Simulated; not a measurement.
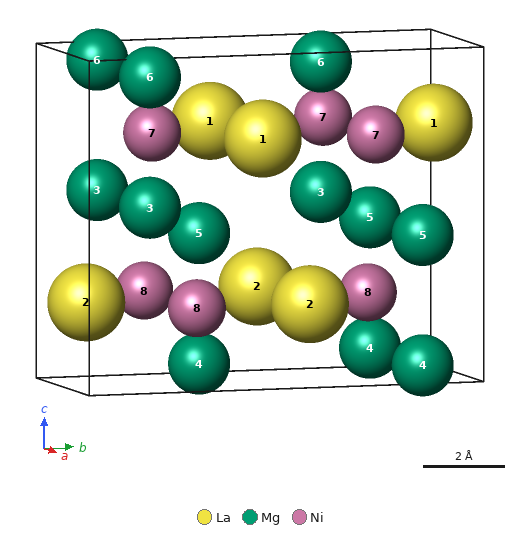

Figure 1. The structure as given in the input (spheres-only view of the cell 2 times as large as that of the calculation, set on its symmetry axes, seen slightly off an axis; atoms are numbered from 1 in the order of the input). An atom can appear more than once, as a periodic image.

# LaMg2Ni: single-point calculation (part 1 of 2)

The run: single-point calculation of LaMg2Ni (Cmcm, 8 atoms in the cell). Method and program: DFT PBEsol, scalar-relativistic, plane waves, PAW, spin-polarised.

The structure derives from an entry of the Crystallography Open Database. Figures and captions count atoms from 1; the log counts them from 0 in places.

What the program printed:
```
La: projections on atomic orbitals take those of the free atom [Kr 4d10] 4f0 5s2 5p6 5d1 6s2, of charge +0.00 (hamiltonian.pseudopotentials.projection_atoms); the dataset's partial waves leave at most 1.9e-5 of an orbital's norm unspanned inside its sphere
Engine: dft, aarch64-unknown-linux-gnu
Pseudopotentials: kind: paw
Pseudopotential: La, paw, valence charge 11, recommended cutoff 420 eV (normal), La.paw
Pseudopotential: Mg, paw, valence charge 10, recommended cutoff 420 eV (normal), Mg.paw
Pseudopotential: Ni, paw, valence charge 18, recommended cutoff 420 eV (normal), Ni.paw
Functional definition: PBEsol
  exchange = pbesol_x
  correlation = pbesol_c
Crystal: 8 atoms, lattice volume = 183.845 Å³
Basis set: ecut = 420 eV, 3623 PW (Γ), exchange–correlation on 80×80×120 points (8 copies of the dense FFT grid, shifted against one another)
Bands: 60, of which v1, the nominal top of the filled ones, is band 49 counted from 1 (48 counted from 0)
Symmetry: 8 space group operations
Space group: Cmcm (ITA 63), of the structure as read, at distance tolerance 5.7e-5 Å
Magnetic group: BNS 63.457 (UNI 555), of the structure as read, at distance tolerance 5.7e-5 Å
k-points: 26 of 72
Non-local potential: La, projectors of the file, l = 0: 3, l = 1: 2, l = 2: 2, l = 3: 3
Non-local potential: Mg, projectors of the file, l = 0: 3, l = 1: 2, l = 2: 1
Non-local potential: Ni, projectors of the file, l = 0: 3, l = 1: 2, l = 2: 3, l = 3: 1
PAW form: soft (Blöchl's): semilocal exchange-correlation on the pseudo side does not see the compensation charge
PAW frozen core: La, regenerated for the run's functional, and the local potential with it (the file was generated under x = pbe(κ = 0.804, μ = 0.2195149727645171), c = pbe(β = 0.06672455060314922))
PAW frozen core: Mg, regenerated for the run's functional, and the local potential with it (the file was generated under x = pbe(κ = 0.804, μ = 0.2195149727645171), c = pbe(β = 0.06672455060314922))
PAW frozen core: Ni, regenerated for the run's functional, and the local potential with it (the file was generated under x = pbe(κ = 0.804, μ = 0.2195149727645171), c = pbe(β = 0.06672455060314922))
PAW one-centre angular grid: La, 590 points (default); XC on 64 Gauss nodes
PAW one-centre angular grid: Mg, 110 points (default); XC on 64 Gauss nodes
PAW one-centre angular grid: Ni, 590 points (default); XC on 64 Gauss nodes
Initial density: superposition of atomic densities (chi_scale 0.1, normalization cell, long waves kept (reshape's long-wave potential 0.00 eV rms))
Starting moments: Σ|m| = 1.6 μB on 2 of 8 sites
Initial wavefunctions: pseudopotential atomic-orbital guess
Functional: x = pbesol(κ = 0.804, μ = 0.12345679012345678), c = pbesol(β = 0.046)
iter 1 solved again at ethr=1.61e-3 eV; its pass at ethr=3.10e-3 eV (dr2=1.58e0 eV) is discarded
SCF iter   1: F=—  HF=-31582.368634 eV  |F-HF|=—  |Δ(HF+E_count)|=         —  Δρ=3.25e-2 (↑2.10e-2 ↓3.25e-2)  dr2=1.49e0  dr2_m=1.04e0  M=0.300 μB ∫|m|=0.636 μB  β_m=0.30  ethr=1.61e-3  ⟨swp⟩=1.0  Hψ=16059  notcnv=0
preconditioner: auto → Kerker (q_TF=auto, 2.457 Å⁻¹)  [metal: Δε(μ)=0.035 eV  Ē_g=7.159 eV  σ=0.100 eV  W_gap=0.20  n_scr=42 (ndim 8)  ℏωp=18.6 eV  f_vac=0.000  D(μ)=5.20/eV (n_scr^D=36)]
spin=Collinear: Kerker preconditioning applied to the charge; magnetization (m = ρ↑ − ρ↓) channel mixes plain (no charge-response kernel on spin).
SCF iter   2: F=—  HF=-31582.402523 eV  |F-HF|=—  |Δ(HF+E_count)|=   3.39e-2  Δρ=2.10e-2 (↑1.98e-2 ↓2.10e-2)  dr2=7.33e-1  dr2_m=6.11e-1  M=0.251 μB ∫|m|=0.578 μB  β_m=0.30  ethr=1.52e-3  ⟨swp⟩=2.9  Hψ=3871  notcnv=0  defer=2
SCF iter   3: F=—  HF=-31582.387054 eV  |F-HF|=—  |Δ(HF+E_count)|=   1.55e-2  Δρ=2.62e-2 (↑7.21e-3 ↓2.62e-2)  dr2=9.54e-1  dr2_m=4.40e-1  M=0.183 μB ∫|m|=0.442 μB  β_m=0.30  ethr=7.48e-4  ⟨swp⟩=2.7  Hψ=4518  notcnv=0  defer=49
SCF iter   4: F=—  HF=-31582.289061 eV  |F-HF|=—  |Δ(HF+E_count)|=   9.80e-2  Δρ=1.52e-2 (↑1.52e-2 ↓8.24e-3)  dr2=8.49e-2  dr2_m=2.21e-1  M=0.197 μB ∫|m|=0.430 μB  β_m=0.30  ethr=7.48e-4  ⟨swp⟩=3.2  Hψ=4904  notcnv=0  defer=254
SCF iter   5: F=—  HF=-31582.316657 eV  |F-HF|=—  |Δ(HF+E_count)|=   2.76e-2  Δρ=1.11e-2 (↑1.11e-2 ↓8.24e-3)  dr2=1.78e-2  dr2_m=1.55e-1  M=0.151 μB ∫|m|=0.364 μB  β_m=0.30  ethr=8.67e-5  ⟨swp⟩=2.1  Hψ=4627  notcnv=0  defer=259
SCF iter   6: F=—  HF=-31582.334471 eV  |F-HF|=—  |Δ(HF+E_count)|=   1.78e-2  Δρ=9.68e-3 (↑9.68e-3 ↓5.99e-3)  dr2=2.56e-2  dr2_m=1.03e-1  M=0.122 μB ∫|m|=0.317 μB  β_m=0.30  ethr=1.81e-5  ⟨swp⟩=2.0  Hψ=4136  notcnv=0  defer=259
SCF iter   7: F=—  HF=-31582.338186 eV  |F-HF|=—  |Δ(HF+E_count)|=   3.72e-3  Δρ=7.02e-3 (↑6.25e-3 ↓7.02e-3)  dr2=7.35e-4  dr2_m=7.41e-2  M=0.092 μB ∫|m|=0.265 μB  β_m=0.30  ethr=1.81e-5  ⟨swp⟩=1.5  Hψ=3239  notcnv=0  defer=259
SCF iter   8: F=—  HF=-31582.342925 eV  |F-HF|=—  |Δ(HF+E_count)|=   4.74e-3  Δρ=6.08e-3 (↑4.94e-3 ↓6.08e-3)  dr2=2.05e-3  dr2_m=5.12e-2  M=0.072 μB ∫|m|=0.226 μB  β_m=0.30  ethr=7.50e-7  ⟨swp⟩=2.1  Hψ=4457  notcnv=0  defer=259
SCF iter   9: F=—  HF=-31582.346212 eV  |F-HF|=—  |Δ(HF+E_count)|=   3.29e-3  Δρ=4.92e-3 (↑4.20e-3 ↓4.92e-3)  dr2=9.07e-4  dr2_m=3.50e-2  M=0.056 μB ∫|m|=0.193 μB  β_m=0.30  ethr=7.50e-7  ⟨swp⟩=2.0  Hψ=3657  notcnv=0  defer=259
Mixer restart at iter 9: flushing history
spin-set hold released at iteration 9 (site moments contracting): the magnetisation degrees of freedom join the quasi-Newton model from the next iteration; the mixer history was flushed
SCF iter  10: F=—  HF=-31582.348289 eV  |F-HF|=—  |Δ(HF+E_count)|=   2.08e-3  Δρ=3.99e-3 (↑3.99e-3 ↓3.55e-3)  dr2=2.40e-4  dr2_m=2.39e-2  M=0.044 μB ∫|m|=0.166 μB  β_m=0.58  ethr=7.50e-7  ⟨swp⟩=1.6  Hψ=3828  notcnv=0  defer=259
SCF iter  11: F=—  HF=-31582.370757 eV  |F-HF|=—  |Δ(HF+E_count)|=   2.25e-2  Δρ=7.93e-3 (↑5.26e-3 ↓7.93e-3)  dr2=2.50e-1  dr2_m=3.03e-3  M=0.006 μB ∫|m|=0.064 μB  β_m=0.16  ethr=2.45e-7  ⟨swp⟩=3.7  Hψ=7331  notcnv=0  defer=259  recentre
SCF iter  12: F=—  HF=-31582.351077 eV  |F-HF|=—  |Δ(HF+E_count)|=   1.97e-2  Δρ=2.45e-3 (↑2.45e-3 ↓2.25e-3)  dr2=4.50e-5  dr2_m=9.30e-3  M=0.023 μB ∫|m|=0.110 μB  β_m=0.47  ethr=2.45e-7  ⟨swp⟩=3.9  Hψ=7807  notcnv=0  defer=205
SCF iter  13: F=—  HF=-31582.352988 eV  |F-HF|=—  |Δ(HF+E_count)|=   1.91e-3  Δρ=2.72e-4 (↑2.72e-4 ↓2.07e-4)  dr2=3.11e-4  dr2_m=1.08e-5  M=-0.008 μB ∫|m|=0.015 μB  β_m=0.74  ethr=4.59e-8  ⟨swp⟩=3.1  Hψ=6546  notcnv=0  defer=203
SCF iter  14: F=—  HF=-31582.353008 eV  |F-HF|=—  |Δ(HF+E_count)|=   1.92e-5  Δρ=1.69e-4 (↑1.69e-4 ↓1.24e-4)  dr2=1.21e-4  dr2_m=2.76e-6  M=-0.005 μB ∫|m|=0.009 μB  β_m=0.85  ethr=4.59e-8  ⟨swp⟩=2.0  Hψ=3711  notcnv=0  defer=203
SCF iter  15: F=—  HF=-31582.353008 eV  |F-HF|=—  |Δ(HF+E_count)|=   9.63e-7  Δρ=4.53e-5 (↑3.18e-5 ↓4.53e-5)  dr2=8.60e-6  dr2_m=2.09e-7  M=-0.002 μB ∫|m|=0.003 μB  β_m=0.93  ethr=4.59e-8  ⟨swp⟩=2.0  Hψ=3645  notcnv=0  defer=203
SCF iter  16: F=—  HF=-31582.353008 eV  |F-HF|=—  |Δ(HF+E_count)|=   6.66e-7  Δρ=1.78e-5 (↑1.06e-5 ↓1.78e-5)  dr2=1.09e-6  dr2_m=3.74e-8  M=-0.001 μB ∫|m|=0.001 μB  β_m=0.79  ethr=8.78e-9  ⟨swp⟩=1.5  Hψ=3097  notcnv=0  defer=203
iter 17 did not close the SCF: its close was put off for a magnetic moment that had not settled (scf_convergence_deferred on its scf_iter line)
SCF iter  17: F=-31582.353008 eV  HF=-31582.353008 eV  |F-HF|=4.82e-8  |Δ(HF+E_count)|=   1.24e-8  Δρ=4.36e-6 (↑4.36e-6 ↓2.48e-6)  dr2=6.89e-8  dr2_m=3.25e-9  M=-0.000 μB ∫|m|=0.000 μB  β_m=0.89  ethr=1.02e-10  ⟨swp⟩=12.9  Hψ=16194  notcnv=0
iter 18 did not close the SCF: its close was put off for a magnetic moment that had not settled (scf_convergence_deferred on its scf_iter line)
SCF iter  18: F=-31582.353008 eV  HF=-31582.353008 eV  |F-HF|=1.90e-8  |Δ(HF+E_count)|=   8.20e-9  Δρ=1.99e-6 (↑1.99e-6 ↓1.85e-6)  dr2=2.07e-8  dr2_m=3.23e-10  M=-0.000 μB ∫|m|=0.000 μB  β_m=0.89  ethr=7.03e-11  ⟨swp⟩=2.0  Hψ=8766  notcnv=0
SCF iter  19: F=-31582.353008 eV  HF=-31582.353008 eV  |F-HF|=3.64e-11  |Δ(HF+E_count)|=  3.86e-10  Δρ=2.74e-7 (↑1.79e-7 ↓2.74e-7)  dr2=1.58e-10  dr2_m=4.62e-11  M=-0.000 μB ∫|m|=0.000 μB  ethr=2.12e-11  ⟨swp⟩=2.0  Hψ=8235  notcnv=0
WARN: the starting moments were not kept: the SCF closed with an absolute magnetisation of 3.3e-5 μB, where they sum to 1.6 μB in size (2 sites). That is at most 0.1 of that sum. Measured as dr2_m measures the in/out step, that magnetisation stands 3.6e-11 eV from none, at or under the dr2_threshold of 1.0e-7 eV: it is no larger than a step whose dr2_m would equal this threshold. The system may hold no moment; this SCF shows only that its start led to no more than that. To try another start: raise the starting moments (crystal.atoms[].spin, magnetization.per_species, magnetization.initial_magnetization, or on a non-collinear deck that types none of these the spinor_matrix: blocks that start its atoms; where the total moment is fixed, keep their sum and leave initial_magnetization as it is; typed ones take the place of any that the run laid by itself, positive ones on a crystal's lanthanoids without a Hubbard term where scf.initial_density.shell_occupations: [] is typed) or, if the notice of its spin-set hold's release reads "site moments contracting" or "site moments show no strong build", lengthen the hold (scf.mixing.spin_hold: { on: { confirm: 4 } }). Each may lead to a state that holds a moment. A second SCF, from the converged charge density, with the starting moments and any scf.initial_density.shell_occupations laid on it anew, would have followed, and was not run: the deck does not ask for one (magnetization.retry_lost_moments is false, the default). To let it run, set magnetization.retry_lost_moments: true and run the deck again, where that key's refused combinations let it; where memory then withholds it, that run's warning says so.
SCF 1 converged in 19 iterations: F = -31582.353008 eV  dr2 = 1.58e-10
  greatest PAW one-centre occupation: 1.001 electrons in one spin orbital (limit 2), on the Ni atom at site 7 (counted from 0), in its partial waves of l = 1
```

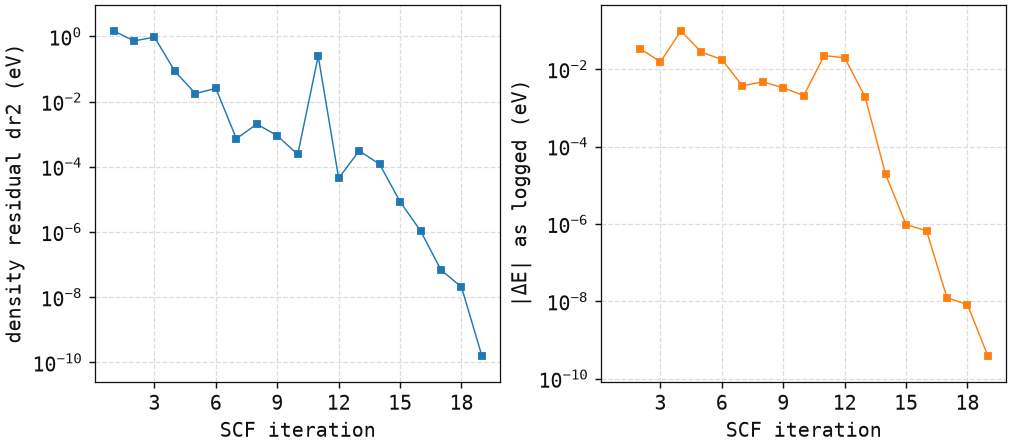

Figure 2. Convergence of the self-consistent field: density residual dr2 and size of the energy change against the SCF iteration. The residual falls unevenly and jumps up by a factor of two or more 3 times on the way down.

```
SCF converged after 19 iterations
Magnetization: -0.0000 μB (49.0000 up, 49.0000 down)
Absolute magnetization: 0.0000 μB (∫|ρ↑−ρ↓|, with the PAW one-centre terms)
Spin contamination: 0.0000 ħ² per cell (⟨S²⟩ above its minimum at these occupations)
Per-site moments (μB) at R_I (Å): [(-2.711097589071689e-6, 1.2208990771573203), (-2.711097589039336e-6, 1.2208990771573203), (-3.672082381412956e-7, 1.146441970556926), (-3.672082380980873e-7, 1.1464419705569258), (-3.67208238074522e-7, 1.1464419705569258), (-3.672082380741143e-7, 1.1464419705569255), (-8.610853263818443e-7, 1.1464419705569255), (-8.610853262368931e-7, 1.1464419705569258)]
Free energy (F): -31582.353008 eV
Harris-Foulkes:  -31582.353008 eV  (|F-HF|=3.64e-11)
Internal energy: -31582.323757 eV  (E = F + TS)
E sigma→0 (E₀):  -31582.338382 eV
Entropy (-TS):   -0.029251 eV (-3.656 meV/atom)
Fermi energy:    9.124478 eV
```

Time and hardware: the PBEsol single point behind this (8 atoms in its input) took 12 s on 8 threads of Arm Neoverse V1, with a peak memory of 1.1 GiB. The command was `dft run input.yaml --threads 8 --pin off --max-ram 14336MiB --backend cpu --events-out ev --progress --plain --runs-dir out`. The host was shared, and the program was a development build.
